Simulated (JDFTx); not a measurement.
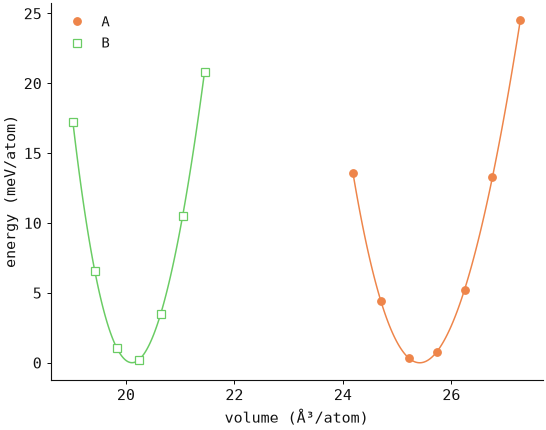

The figure compares two calculations of the energy against volume, each curve from its own zero. The first is for GaP, space group P6_3mc (No. 186).

The cell holds 4 atoms.

How it was computed, with JDFTx 1.7.0 (patched build): plane-wave DFT, no spin polarisation; energies at scaled volumes of the given cell, shape and fractions fixed, counted from the fit's minimum, third-order Birch-Murnaghan fit. Level: PBEsol.

```tsv
setting	value
k mesh	8×8×4
occupations	Fermi–Dirac
smearing width	0.05 eV
potentials	PseudoDojo SR PBEsol 0.4.1 standard
wave cutoff	1088 eV
density cutoff	8708 eV
```

In the second, Ga is replaced by In on all its sites, which gives InP in the same structure. The second calculation uses wave cutoff 952.399 eV and k mesh 7×7×4.

### Which of A and B is the second calculation, and what did the change do?

A. The equilibrium volume rises from 20.11 to 25.42 Å³/atom (+26 %) and the bulk modulus falls from 84.4 to 66.4 GPa (−21 %).

For both, limits of the calculation: shape and atomic fractions are frozen while scaling, which makes layered, chain and framework solids too stiff.

V0 and the bulk modulus come from third-order Birch–Murnaghan fits.
